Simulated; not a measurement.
# The cluster Au2Se+ (doublet): one molecule under many settings

How do the results and run time of the cluster Au2Se+ (doublet) respond when the settings are drawn wide?

Computed with an electronic-structure code, Gaussian basis. Level: the settings change from run to run.

**1. The geometry**

The structure was relaxed beforehand with r2SCAN-D4 in a triple-zeta def2 set. Au takes a core potential in def2 sets; no spin-orbit term is included.

3 atoms, charge 1, spin multiplicity 2.

Atoms are counted from 1 here; the program's logs count them from 0.

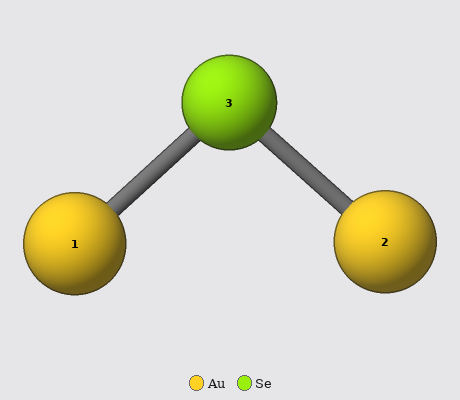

The geometry (gold amber, selenium green); atoms are numbered from 1 in the order of the file.

**2. revPBE0/def2-SVPD**

Options: atoms shaken by 0.08 Å.

The input, in.yaml:

```yaml
crystal:
  periodic: [false, false, false]
  atoms:
    - {symbol: Au, position_ang: [-0.098784, 0.986667, -1.631055]}
    - {symbol: Au, position_ang: [-0.667404, -1.264176, 1.047628]}
    - {symbol: Se, position_ang: [0.874223, 0.331041, 0.421516]}
basis:
  gaussian: {orbitals: def2-SVPD}
total_charge: 1
magnetization: {spin_polarized: true, initial_magnetization: 1}
hamiltonian: {xc: {name: revPBE0}}
```

Command:

```sh
$ dft run in.yaml --threads 4 --pin off --events-out ev --progress --plain --max-ram 3916MiB
```

What it wrote:

```text
Functional definition: revPBE0
  name "revPBE0"
  cite "Zhang & Yang, Phys. Rev. Lett. 80, 890 (1998) doi:10.1103/PhysRevLett.80.890"
  cite "Adamo & Barone, J. Chem. Phys. 110, 6158 (1999) doi:10.1063/1.478522"
  cite "Perdew, Burke & Ernzerhof, Phys. Rev. Lett. 77, 3865 (1996) doi:10.1103/PhysRevLett.77.3865"
  parameter a = 0.25
  parameter kappa = 1.245
  parameter beta = 0.06672455060314922
  exchange = (1 - a)*pbe_x(kappa = kappa, mu = beta*pi^2/3) + a*exact_x
  correlation = pbe_c(beta = beta)
1045 factors; integrals over basis functions are off by at most 3.0e-4 eV
mean field evaluation 1: about -72713.4750 eV, gradient 3.6e1 eV
mean field evaluation 2: about -72702.6874 eV, gradient 6.2e1 eV
mean field evaluation 4: about -72718.8769 eV, gradient 2.2e0 eV
mean field evaluation 8: about -72718.9521 eV, gradient 1.9e-1 eV
mean field evaluation 16: about -72718.9525 eV, gradient 8.1e-4 eV
mean field -72718.95248867 eV, -2672.3722132822 hartree, gradient 5.3e-5 eV, S^2 0.756080; 1 other end points of the search recorded, 0 dependent functions left out
reference -72718.95254689 eV, -2672.3722154219 hartree; 36, 35 occupied and 75, 76 virtual orbitals, 1045 factors
Total energy: -72718.95254689 eV, -2672.3722154219 hartree
```

Wall time 11 s (4 threads of Intel Xeon at 2.50GHz, shared host).

⟨S²⟩ 0.756.

**3. RPA/def2-SVPD**

The input, in.yaml:

```yaml
crystal:
  periodic: [false, false, false]
  atoms:
    - {symbol: Au, position_ang: [-0.079151, 1.045149, -1.460070]}
    - {symbol: Au, position_ang: [-0.807272, -1.275646, 0.975419]}
    - {symbol: Se, position_ang: [0.886424, 0.230498, 0.484651]}
basis:
  gaussian: {orbitals: def2-SVPD}
total_charge: 1
magnetization: {spin_polarized: true, initial_magnetization: 1}
hamiltonian: {xc: {name: PBE}}
correlation: {method: rpa}
scf: {omitted_lower_state_checks: [starts]}
```

Same command.

What it wrote, cut to the lines that bear on the results:

```text
Functional definition: PBE
  name "PBE"
  cite "Perdew, Burke & Ernzerhof, Phys. Rev. Lett. 77, 3865 (1996) doi:10.1103/PhysRevLett.77.3865"
  parent pbe
[...]
1045 factors; integrals over basis functions are off by at most 2.4e-4 eV
[...]
mean field -72714.37365442 eV, -2672.2039442273 hartree, gradient 3.3e-6 eV, S^2 0.752903; 0 other end points of the search recorded, 0 dependent functions left out
9 core orbitals not correlated: weight in the atoms' cores, before any rotation towards them, 1.000 or more for the frozen orbitals, at most 0.000 for the correlated occupied ones
reference -72622.82896946 eV, -2668.8397391061 hartree; 27, 26 occupied and 75, 76 virtual orbitals, 1045 factors
Total energy: -72656.70017817 eV, -2670.0844830675 hartree
Checks for a lower state left out: starts
```

Run time: 9.5 s. Hardware: 4 threads of Intel Xeon at 2.50GHz, shared host.

⟨S²⟩ 0.753.

**4. PBE0/def2-SVPD**

Options: charge +2, multiplicity 1, D4 dispersion.

The input, in.yaml:

```yaml
crystal:
  periodic: [false, false, false]
  atoms:
    - {symbol: Au, position_ang: [-0.079151, 1.045149, -1.460070]}
    - {symbol: Au, position_ang: [-0.807272, -1.275646, 0.975419]}
    - {symbol: Se, position_ang: [0.886424, 0.230498, 0.484651]}
basis:
  gaussian: {orbitals: def2-SVPD}
total_charge: 2
hamiltonian: {xc: {name: PBE0}, dispersion: d4}
output: {forces: true}
```

The command is unchanged.

What it wrote, cut to the lines that bear on the results:

```text
Functional definition: PBE0
  name "PBE0"
  cite "Adamo & Barone, J. Chem. Phys. 110, 6158 (1999) doi:10.1063/1.478522"
  cite "Perdew, Burke & Ernzerhof, Phys. Rev. Lett. 77, 3865 (1996) doi:10.1103/PhysRevLett.77.3865"
  parent pbe
[...]
1045 factors; integrals over basis functions are off by at most 2.4e-4 eV
[...]
mean field -72698.61748223 eV, -2671.6249155790 hartree, gradient 5.0e-5 eV, S^2 0.000000; 2 other end points of the search recorded, 0 dependent functions left out
[...]
reference -72698.61754277 eV, -2671.6249178038 hartree; 35, 35 occupied and 76, 76 virtual orbitals, 1045 factors
Total energy: -72698.71393330 eV, -2671.6284600905 hartree
Atom 0 at    -0.079151     1.045149    -1.460070 Å, force     0.011742     0.232378    -0.298447 eV/Å
Atom 1 at    -0.807272    -1.275646     0.975419 Å, force    -0.144936    -0.267012     0.225623 eV/Å
Atom 2 at     0.886424     0.230498     0.484651 Å, force     0.133194     0.034635     0.072824 eV/Å
Dipole moment:     0.110768     0.028803     0.060562 e Å
```

Run time: 8.5 s. Hardware: 4 threads of Intel Xeon at 2.50GHz, shared host.

Largest force 0.378 eV/Å.

**5. revPBE/def2-mTZVP**

Options: charge 0, multiplicity 1, atoms shaken by 0.15 Å.

The input, in.yaml:

```yaml
crystal:
  periodic: [false, false, false]
  atoms:
    - {symbol: Au, position_ang: [-0.108963, 1.054441, -1.483820]}
    - {symbol: Au, position_ang: [-0.760071, -1.487129, 1.230340]}
    - {symbol: Se, position_ang: [0.622798, -0.038166, 0.236589]}
basis:
  gaussian: {orbitals: def2-mTZVP}
hamiltonian: {xc: {name: revPBE}}
output: {forces: true}
```

Launched as before.

What it wrote, cut to the lines that bear on the results:

```text
Functional definition: revPBE
  name "revPBE"
  cite "Zhang & Yang, Phys. Rev. Lett. 80, 890 (1998) doi:10.1103/PhysRevLett.80.890"
  cite "Perdew, Burke & Ernzerhof, Phys. Rev. Lett. 77, 3865 (1996) doi:10.1103/PhysRevLett.77.3865"
[...]
1022 factors; their error is unknown
[...]
mean field -72736.39772037 eV, -2673.0133137226 hartree, gradient 3.7e-5 eV, S^2 0.000000; 3 other end points of the search recorded, 0 dependent functions left out
[...]
reference -72736.39776750 eV, -2673.0133154544 hartree; 36, 36 occupied and 72, 72 virtual orbitals, 1022 factors
Total energy: -72736.39776750 eV, -2673.0133154544 hartree
Atom 0 at    -0.108963     1.054441    -1.483820 Å, force    -1.827660     2.028375    -3.450606 eV/Å
Atom 1 at    -0.760071    -1.487129     1.230340 Å, force    -1.863564    -1.581934     0.891346 eV/Å
Atom 2 at     0.622798    -0.038166     0.236589 Å, force     3.691224    -0.446442     2.559260 eV/Å
Dipole moment:    -0.247820    -0.026789    -0.103248 e Å
```

It took 6 s on 4 threads of Intel Xeon at 2.50GHz, shared host.

Largest force 4.514 eV/Å, dipole 1.30 D.

**6. The runs in one table**

```
            level  charge  multiplicity  geometry  functions  energy (eV)   time
revPBE0/def2-SVPD       1             2    shaken        111   -72718.953   11 s
    RPA/def2-SVPD       1             2   relaxed        111   -72656.700  9.5 s
   PBE0/def2-SVPD       2             1   relaxed        111   -72698.714  8.5 s
revPBE/def2-mTZVP       0             1    shaken        108   -72736.398    6 s
```

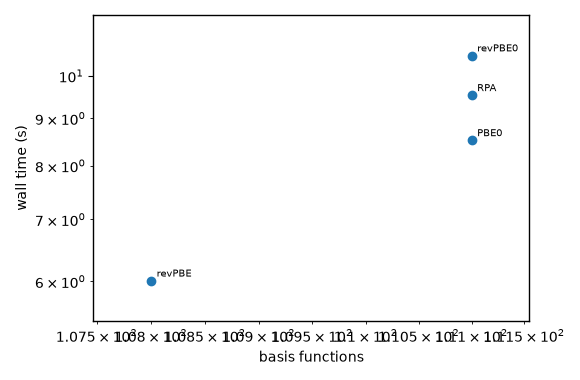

Wall time against the number of basis functions (shared host).

**7. Outcome**

| quantity | value |
| --- | --- |
| runs | 4 |
| quickest | revPBE/def2-mTZVP, 6 s |
| slowest | revPBE0/def2-SVPD, 11 s |

**Reading.** The runs differ in state or geometry as well as level, so their energies can't be set against each other. The times lie within a factor of two.
